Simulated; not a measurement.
# Relaxation around Li on the Mg site in Li₆MgBr₈

Li on the Mg site in Li₆MgBr₈, a crystal with space group Fm3̄m: neutral, in a supercell of 60 atoms whose total spin moment was set to 1 μB. The atoms were relaxed with PBEsol.

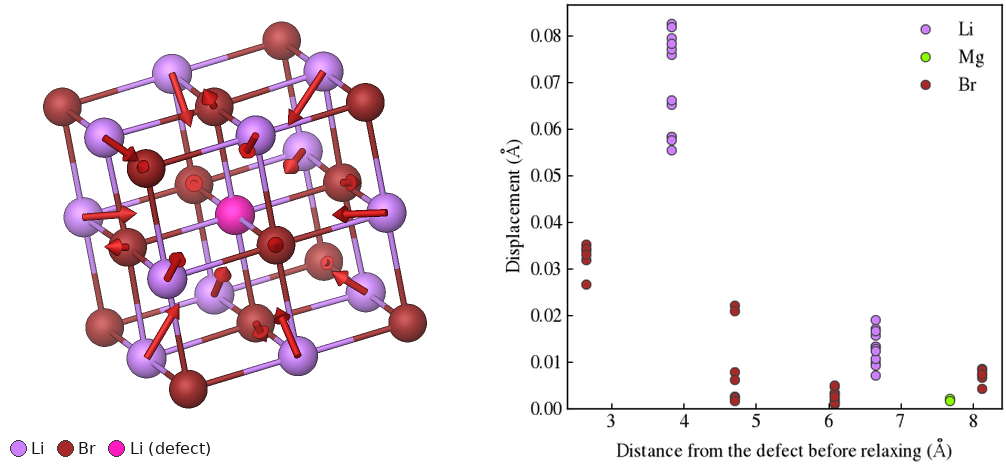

Left: the surroundings of the defect before relaxing, with arrows 18 times as long as the displacements. Right: how far each other atom moves.

The nearest neighbours of the Li atom are six Br. Their distance from it grows from 2.66 to 2.69 Å on average. The largest displacement of another atom is 0.08 Å; beyond 5.4 Å, half the shortest distance between a defect and its periodic image, no atom moves by more than 0.02 Å.

Run time: 2.8 min on 4 threads of Arm Neoverse V1, shared host (relaxation of atoms, PBEsol, spin-polarised, Li25Mg3Br32, 60 atoms, k-mesh 1×1×1, cutoff 420 eV).
